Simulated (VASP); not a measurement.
# Electron bands of Al₂O₃, by element

Corundum (Al₂O₃) (space group R3̄c, No. 167), a = 4.734 Å and c = 12.903 Å. Computed with LDA in VASP (6 × 6 × 6 k-points). The size of the dots shows how much of each state lies on each element, as shares of the weight projected on atoms.

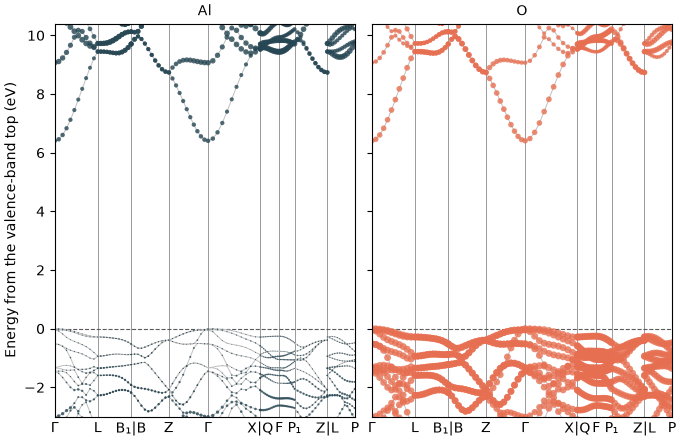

At the valence-band top, at Γ, 96 % of the weight lies on O and 4 % on Al. At the conduction-band bottom, at Γ, 59 % of the weight lies on O and 41 % on Al. Both band edges lie at Γ on this path. The smallest gap on the path, 6.40 eV, is a vertical one to within 0.01 eV. LDA as a rule gives too small a gap, so the measured one is probably larger.

Measured cost: 28 s on 8 MPI ranks of Intel Xeon 6975P-C (Granite Rapids), shared host (VASP, SCF and bands, LDA, Al2O3, 10 atoms, k-mesh 6×6×6, cutoff 520 eV).
